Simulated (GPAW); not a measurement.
# A resonance of the Al K edge of AlAs (F-43m) against bond length

The cell was scaled uniformly, with the atoms at fixed fractional places, and the Al K spectrum of atom 2 (4 As at 2.45 Å (tetrahedral, site symmetry -43m) at V × 1) was computed each time (GPAW, PBE, full core hole (charged cell), 8-atom cell with 5.7 Å between holes, 4×4×4 k points, dipole transitions, Gaussian full width 0.9 eV up to 4 eV, rising linearly to 3.5 eV at 25 eV). One of the maxima over 12 eV that can be followed through the series is drawn at random; its energy counts from each run's own zero, the lowest empty level, and is refined by a parabola through three grid points.

| volume | nearest distance R (Å) | maximum (eV) |
| --- | --- | --- |
| V × 0.94 | 2.401 | ? |
| V × 0.97 | 2.426 | 12.63 |
| V × 1 | 2.451 | 12.11 |
| V × 1.03 | 2.475 | 11.79 |
| V × 1.06 | 2.499 | 11.56 |

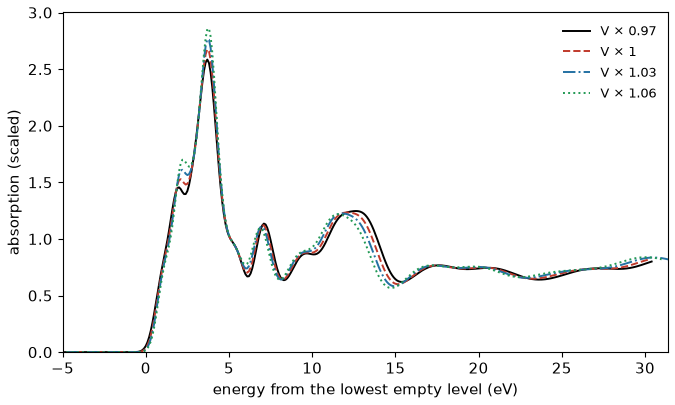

The spectra of the runs whose value is given.

A scattering resonance should follow E = a + b/R². Fit this to the given rows and predict the maximum at V × 0.94.

With x = 1/R²: 0.16991, 0.16646, 0.16325 and 0.16013 Å⁻², mean 0.16494; the mean of E is 12.023 eV. Σ(x − x̄)(E − Ē) = 0.00577 and Σ(x − x̄)² = 5.3e-05, so b = 108.9 eV Å² and a = 12.023 − 108.9 × 0.16494 = -5.93 eV. The line passes the given rows within 0.08 eV. At R = 2.401 Å, x = 0.17347 and E = 12.95 eV. The run gives 13.00 eV: the extrapolation misses by -0.05 eV, against a total move of 1.44 eV over the series. The offset a shouldn't be read as the rule's energy origin: the zero itself moves with volume. Over so small a range of R any smooth trend fits this form. The holes are only 5.7 Å apart, so the shape is probably not converged with cell size; no larger cell was run here. The mesh is coarse (0.28 Å⁻¹ between points), so small maxima may be mesh ripples.

Measured cost of this study's runs, whether or not they are used above (GPAW, PBE, AlAs, cutoff 430 eV), all on 4 MPI ranks of Arm Neoverse V2, shared host:

| run | atoms | k-mesh | spectrum's k-mesh | empty bands | core hole | wall time |
| --- | --- | --- | --- | --- | --- | --- |
| SCF | 2 | 8×8×8 | – | – | – | 4 s |
| core-level spectrum | 8 | 3×3×3 | 4×4×4 | 111 | FCH | 24 s |
| core-level spectrum | 8 | 3×3×3 | 4×4×4 | 104 | FCH | 25 s |
| core-level spectrum | 8 | 3×3×3 | 4×4×4 | 108 | FCH | 25 s |
| core-level spectrum | 8 | 3×3×3 | 4×4×4 | 114 | FCH | 24 s |
| core-level spectrum | 8 | 3×3×3 | 4×4×4 | 117 | FCH | 26 s |

[Hosts, paths, dates, database ids (printed as entryN), source tags and the programs' standing remarks are cut or masked in the printed files.]

[Lists of maxima count a maximum above −3 eV only where it reaches 4 % of the highest in the window and stands out from its surroundings by 2 % of it (1.5 % where it reaches 55 %); shoulders and weaker maxima are passed over, and of the rest the first, up to two pre-edge ones and the few strongest are named.]
